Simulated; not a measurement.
# CsHg: single-point calculation

System: CsHg (P-1, 8 atoms in the cell).
Method: DFT, PBEsol, plane waves, PAW, no spin polarisation.

The structure derives from a Materials Project entry. Figures and captions count atoms from 1; the log counts them from 0 in places.

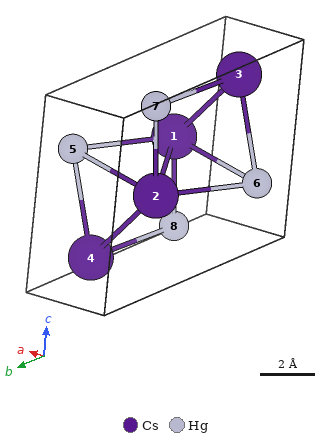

Figure 1. The structure as given in the input (ball-and-stick view of the cell of the calculation, seen at an oblique angle; atoms are numbered from 1 in the order of the input). Near neighbours in the crystal (not all of them lie inside the picture): Cs has 6 Cs at 4.50 to 5.02 Å and 7 Hg at 3.95 to 4.41 Å; Hg has 7 Cs at 3.95 to 4.41 Å and 2 Hg at 3.13 to 3.15 Å.

Input:
```yaml
crystal:
  lattice:
    - [7.5164067302, -0.0359210421, -0.0183011438]
    - [-0.2750461777, 7.8107251764, -0.0015000006]
    - [-1.8822834592, -2.4676025415, 7.2027513347]
  atoms:
    - { symbol: Cs, position: [0.7609603233, 0.3420707099, 0.5563482788] }
    - { symbol: Cs, position: [0.2390396767, 0.6579292901, 0.4436517212] }
    - { symbol: Cs, position: [0.3103059364, 0.2110972075, 0.8711292776] }
    - { symbol: Cs, position: [0.6896940636, 0.7889027925, 0.1288707224] }
    - { symbol: Hg, position: [0.8190054159, 0.8949983747, 0.7066146333] }
    - { symbol: Hg, position: [0.1809945841, 0.1050016253, 0.2933853667] }
    - { symbol: Hg, position: [0.1378504231, 0.7556767885, 0.9470885166] }
    - { symbol: Hg, position: [0.8621495769, 0.2443232115, 0.0529114834] }
kpoints:
  mp_grid: { grid: [6, 6, 6] }
hamiltonian:
  xc: pbesol
scf:
  occupations: { method: gaussian, width: 0.1 }
output:
  forces: true
  eigenvalues: true
  stress: true
```

Run on 4 threads of Intel Xeon (Granite Rapids), 192 GiB of memory available, shared host.

Launch command:
```bash
dft run input.yaml --threads 4 --pin off --max-ram 10240MiB --backend cpu --events-out ev --progress --plain --runs-dir out
```

The program's output:
```
Engine: dft, x86_64-unknown-linux-gnu
Pseudopotentials: kind: paw
Pseudopotential: Cs, paw, valence charge 9, recommended cutoff 420 eV (normal), Cs.paw
Pseudopotential: Hg, paw, valence charge 20, recommended cutoff 420 eV (normal), Hg.paw
Functional definition: PBEsol
  exchange = pbesol_x
  correlation = pbesol_c
Crystal: 8 atoms, lattice volume = 422.483 Å³
Basis set: ecut = 420 eV, 8257 PW (Γ), exchange–correlation on 108×108×108 points (8 copies of the dense FFT grid, shifted against one another)
Bands: 70, of which v1, the nominal top of the filled ones, is band 58 counted from 1 (57 counted from 0)
Symmetry: 2 space group operations
Space group: P-1 (ITA 2), of the structure as read, at distance tolerance 7.5e-5 Å
k-points: 112 of 216
Non-local potential: Cs, projectors of the file, l = 0: 3, l = 1: 2, l = 2: 2, l = 3: 2
Non-local potential: Hg, projectors of the file, l = 0: 3, l = 1: 2, l = 2: 2, l = 3: 1
PAW form: soft (Blöchl's): semilocal exchange-correlation on the pseudo side does not see the compensation charge
PAW frozen core: Cs, regenerated for the run's functional, and the local potential with it (the file was generated under x = pbe(κ = 0.804, μ = 0.2195149727645171), c = pbe(β = 0.06672455060314922))
PAW frozen core: Hg, regenerated for the run's functional, and the local potential with it (the file was generated under x = pbe(κ = 0.804, μ = 0.2195149727645171), c = pbe(β = 0.06672455060314922))
PAW one-centre angular grid: Cs, 194 points (default); XC on 64 Gauss nodes
PAW one-centre angular grid: Hg, 590 points (default); XC on 64 Gauss nodes
Initial density: superposition of atomic densities (neutral atoms: chi_scale 0, normalization atom), corrected by the library's trained network
Initial wavefunctions: pseudopotential atomic-orbital guess
Functional: x = pbesol(κ = 0.804, μ = 0.12345679012345678), c = pbesol(β = 0.046)
SCF iter   1: F=—  HF=-77016.749367 eV  |F-HF|=—  |Δ(HF+E_count)|=         —  Δρ=1.70e-3  dr2=3.01e-2  ethr=1.77e-3  ⟨swp⟩=9.8  Hψ=33382  notcnv=0
preconditioner: auto → LDOS  [metal: Δε(μ)=0.004 eV  Ē_g=8.936 eV  σ=0.100 eV  W_gap=0.02  n_scr=82 (ndim 8)  ℏωp=15.7 eV  f_vac=0.064  D(μ)=5.12/eV (n_scr^D=24)  β→1.0]
SCF iter   2: F=—  HF=-77016.751629 eV  |F-HF|=—  |Δ(HF+E_count)|=   2.26e-3  Δρ=7.76e-4  dr2=5.90e-3  ethr=2.60e-5  ⟨swp⟩=2.1  Hψ=12448  notcnv=0
SCF iter   3: F=—  HF=-77016.752219 eV  |F-HF|=—  |Δ(HF+E_count)|=   5.90e-4  Δρ=9.40e-4  dr2=4.19e-3  ethr=5.09e-6  ⟨swp⟩=2.0  Hψ=13476  notcnv=0
SCF iter   4: F=—  HF=-77016.750979 eV  |F-HF|=—  |Δ(HF+E_count)|=   1.24e-3  Δρ=1.52e-4  dr2=1.43e-4  ethr=3.61e-6  ⟨swp⟩=2.4  Hψ=13281  notcnv=0
SCF iter   5: F=—  HF=-77016.750970 eV  |F-HF|=—  |Δ(HF+E_count)|=   8.81e-6  Δρ=4.59e-5  dr2=1.58e-5  ethr=1.23e-7  ⟨swp⟩=2.0  Hψ=12238  notcnv=0
SCF iter   6: F=—  HF=-77016.750475 eV  |F-HF|=—  |Δ(HF+E_count)|=   4.96e-4  Δρ=1.28e-5  dr2=9.16e-7  ethr=1.36e-8  ⟨swp⟩=2.1  Hψ=11699  notcnv=0
SCF iter   7: F=-77016.750475 eV  HF=-77016.750475 eV  |F-HF|=2.63e-8  |Δ(HF+E_count)|=   6.34e-7  Δρ=4.25e-6  dr2=8.94e-8  ethr=8.62e-11  ⟨swp⟩=11.1  Hψ=44786  notcnv=0
SCF 1 converged in 7 iterations: F = -77016.750475 eV  dr2 = 8.94e-8
  greatest PAW one-centre occupation: 1.000 electrons in one spin orbital (limit 2), on the Hg atom at site 7 (counted from 0), in its partial waves of l = 0
```

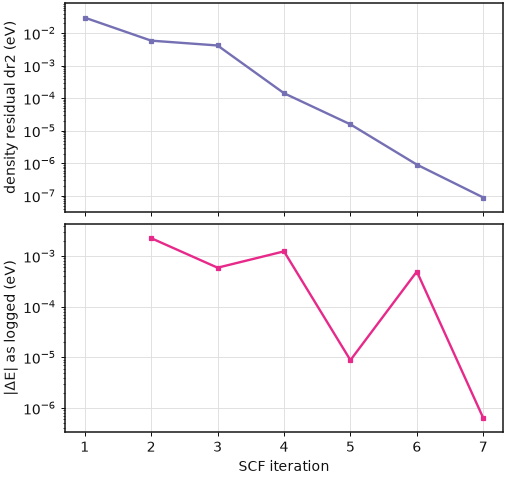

Figure 2. Convergence of the self-consistent field: density residual dr2 and size of the energy change against the SCF iteration. The residual falls at every step.

```
SCF converged after 7 iterations
Free energy (F): -77016.750475 eV
Harris-Foulkes:  -77016.750475 eV  (|F-HF|=2.63e-8)
Internal energy: -77016.724907 eV  (E = F + TS)
E sigma→0 (E₀):  -77016.737691 eV
Entropy (-TS):   -0.025568 eV (-3.196 meV/atom)
Fermi energy:    6.041680 eV
--- Per-component energies (eV) ---
  E_band       = -2496.063075
  E_kinetic    = 2984.022112
  E_local      = -18876.017143  (includes V_loc(G=0)·N_el)
  E_nonlocal   = 428.759841
  E_hartree    = 8191.590339
  E_xc         = -1562.356249
  E_vxc        = -1545.421858  (∫ρ·V_xc dr)
  E_paw        = -59139.735375  (= ΣΔE_a)
  E_vpaw       = -1870.586408  (= ΣTr[D̂ρ^β])
  E_aug_tail   = 0.003558  (compensation charges beyond the density's cutoff)
  E_ewald      = -9044.883236
  E_core_change = 1.891245  (= ΣΔE_core)
  E_smearing   = -0.025568  (= −TS)
  E_closure    = -0.000000  (closes the sum)
  Σ components = -77016.750475   (vs F -77016.750475, Δ=0.00e0)
--- Forces (eV/Å), atoms counted from 1 ---
  atom   1  Cs     0.02882585    -0.00535022     0.01683085
  atom   2  Cs    -0.02882585     0.00535022    -0.01683085
  atom   3  Cs    -0.04600018    -0.04393446     0.01987445
  atom   4  Cs     0.04600018     0.04393446    -0.01987445
  atom   5  Hg     0.08409808     0.00414545     0.18857275
  atom   6  Hg    -0.08409808    -0.00414545    -0.18857275
  atom   7  Hg    -0.11313329     0.15827868     0.03031954
  atom   8  Hg     0.11313329    -0.15827868    -0.03031954
  max |Σ_I F_I| component: 0.00e0 eV/Å
--- Stress (GPa, compression-positive) ---
       -0.881761       0.072657      -0.057984
        0.072657      -0.959674      -0.018991
       -0.057984      -0.018991      -1.016904
  P = ⅓ Tr σ = -0.9528 GPa (-9.528 kbar)
--- Band table (eV; the first three rows and the last of 112) ---
  k-point 0: bands = ["-109.2230", "-109.2230", "-109.1990", "-109.1990", "-57.6220", "-57.6220", "-57.6011", "-57.6006", "-57.5977", "-57.5968", "-57.5916", "-57.5907", "-57.5746", "-57.5743", "-57.5593", "-57.5587", "-17.2908", "-17.2671", "-17.2561", "-17.2554", "-4.3152", "-4.2579", "-4.2492", "-4.1547", "-4.1473", "-4.0863", "-4.0848", "-4.0368", "-3.9947", "-3.9630", "-3.9502", "-3.9496", "-1.5016", "-1.3788", "-1.3552", "-1.3362", "-1.2794", "-1.2062", "-1.1863", "-1.1485", "-1.1307", "-0.9525", "-0.9329", "-0.8593", "-0.8473", "-0.8391", "-0.8202", "-0.8075", "-0.7957", "-0.7846", "-0.6433", "-0.4772", "0.0913", "1.8779", "1.9206", "3.1002", "5.3075", "6.1562", "6.3983", "6.6703", "6.7374", "6.9091", "6.9827", "7.6042", "7.7652", "8.1288", "8.1474", "8.1645", "9.1502", "9.2516"]
  k-point 1: bands = ["-109.2230", "-109.2230", "-109.1990", "-109.1990", "-57.6220", "-57.6220", "-57.6011", "-57.6006", "-57.5977", "-57.5968", "-57.5916", "-57.5907", "-57.5746", "-57.5743", "-57.5593", "-57.5587", "-17.2891", "-17.2683", "-17.2569", "-17.2550", "-4.3019", "-4.2534", "-4.2358", "-4.1576", "-4.1416", "-4.1077", "-4.0731", "-4.0375", "-4.0065", "-3.9787", "-3.9622", "-3.9509", "-1.5015", "-1.3771", "-1.3560", "-1.3353", "-1.2777", "-1.2040", "-1.1824", "-1.1460", "-1.1307", "-0.9516", "-0.9325", "-0.8575", "-0.8495", "-0.8384", "-0.8195", "-0.8098", "-0.7959", "-0.7849", "-0.6434", "-0.4770", "0.1421", "1.8343", "1.9314", "3.1151", "5.4396", "6.1213", "6.3971", "6.4888", "6.7347", "6.9325", "7.0950", "7.5206", "7.7230", "8.0241", "8.1155", "8.2356", "8.7899", "9.0613"]
  k-point 2: bands = ["-109.2230", "-109.2230", "-109.1990", "-109.1990", "-57.6220", "-57.6220", "-57.6011", "-57.6006", "-57.5977", "-57.5968", "-57.5916", "-57.5907", "-57.5746", "-57.5743", "-57.5593", "-57.5587", "-17.2847", "-17.2721", "-17.2573", "-17.2551", "-4.2706", "-4.2324", "-4.2149", "-4.1638", "-4.1289", "-4.1177", "-4.0913", "-4.0549", "-4.0265", "-3.9967", "-3.9761", "-3.9675", "-1.5013", "-1.3731", "-1.3581", "-1.3335", "-1.2745", "-1.2004", "-1.1731", "-1.1418", "-1.1304", "-0.9500", "-0.9319", "-0.8556", "-0.8508", "-0.8364", "-0.8197", "-0.8167", "-0.7958", "-0.7840", "-0.6438", "-0.4764", "0.2529", "1.7331", "1.9601", "3.1507", "5.7991", "6.0633", "6.2459", "6.3605", "6.8074", "6.8542", "7.0436", "7.2475", "7.7010", "7.8808", "8.0445", "8.3484", "8.6108", "8.9425"]
  k-point 111: bands = ["-109.2230", "-109.2230", "-109.1990", "-109.1990", "-57.6220", "-57.6220", "-57.6011", "-57.6006", "-57.5977", "-57.5968", "-57.5916", "-57.5907", "-57.5746", "-57.5743", "-57.5593", "-57.5587", "-17.2782", "-17.2747", "-17.2616", "-17.2544", "-4.3235", "-4.2946", "-4.2818", "-4.2629", "-4.1338", "-4.0910", "-4.0529", "-4.0170", "-3.9736", "-3.9736", "-3.9533", "-3.9406", "-1.5055", "-1.3700", "-1.3540", "-1.3345", "-1.2636", "-1.1942", "-1.1713", "-1.1446", "-1.1141", "-0.9473", "-0.9286", "-0.8541", "-0.8334", "-0.8327", "-0.8247", "-0.8165", "-0.8114", "-0.7804", "-0.6413", "-0.4807", "0.4887", "1.8819", "1.9917", "3.3870", "4.9448", "5.2453", "5.6114", "6.3278", "6.8630", "7.0823", "7.3972", "7.4458", "8.1200", "8.2141", "8.4282", "8.6494", "8.9191", "8.9337"]
```

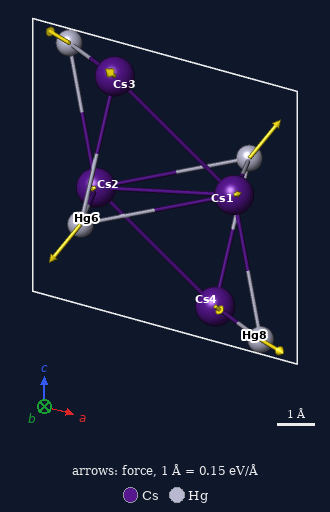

Figure 3. Forces on the atoms as yellow arrows (ball-and-stick view of the cell of the calculation, along the b axis; atoms are numbered from 1 in the order of the input). The largest act on Hg5, Hg6 (0.21 eV/Å); Hg7, Hg8 (0.20 eV/Å); Cs3, Cs4 (0.07 eV/Å). The geometry is not a stationary point of this energy.

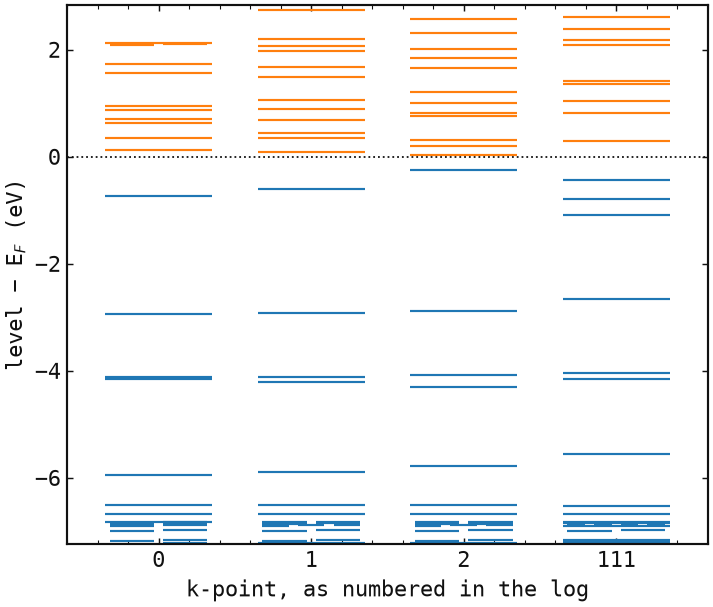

Figure 4. Kohn–Sham levels near the Fermi level (dotted) at the few k-points that the log prints; levels within 0.02 eV of each other stand side by side. The system is metallic on the full mesh.

Key numbers:

```tsv
quantity	value
outcome	converged
space group (tolerance 0.01 Å)	P-1 (2)
electrons treated	116
free energy	−77016.7505 eV
Fermi energy	6.042 eV
gap on the k-point mesh	none (metallic)
pressure	−0.95 GPa
largest force (length of the vector)	0.207 eV/Å
wall time	36 s (CPU time 2.3 min)
peak memory	2.4 GiB
```

Remarks:

Settings chosen away from the usual ones: hamiltonian.xc set to pbesol (from pbe); basis.ecutwfc removed. Spin–orbit coupling is left out, which matters for Hg.
